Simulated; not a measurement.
# Structure of GeP₂O₇

GeP₂O₇, triclinic, space group P1̄ (No. 2), a = 4.684 Å, b = 6.768 Å, c = 7.790 Å, α = 91.6°, β = 92.8° and γ = 105.2°. Cell and atoms were relaxed with PBEsol.

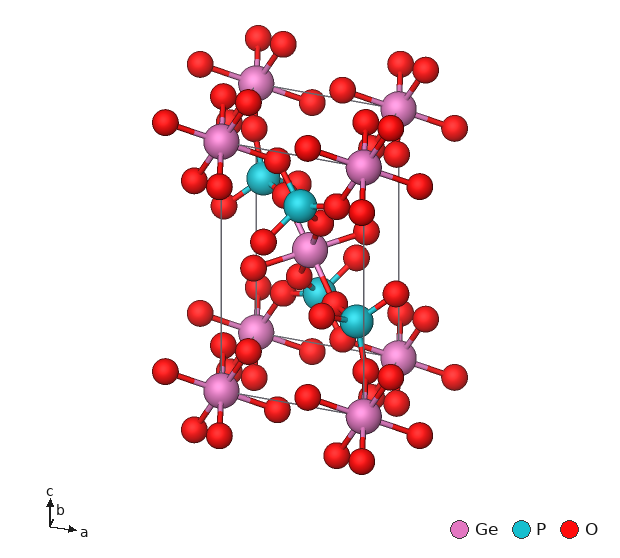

The frame is the conventional cell. Atoms beyond the cell are drawn where they complete the neighbours of those inside.

**By how many O atoms is Ge surrounded, and in which shape?** Six O, at the corners of an octahedron, 1.87–1.89 Å away.

**How many O atoms surround each P, and how are they arranged?** Four O, at the corners of a tetrahedron, 1.52–1.61 Å away.

The run says nothing on whether this crystal structure is the stable one.

The run (cell relaxation, PBEsol, GeP2O7, 20 atoms, k-mesh 6×4×4, cutoff 420 eV) took 10 min on 1 thread of Arm Neoverse V1, shared host.
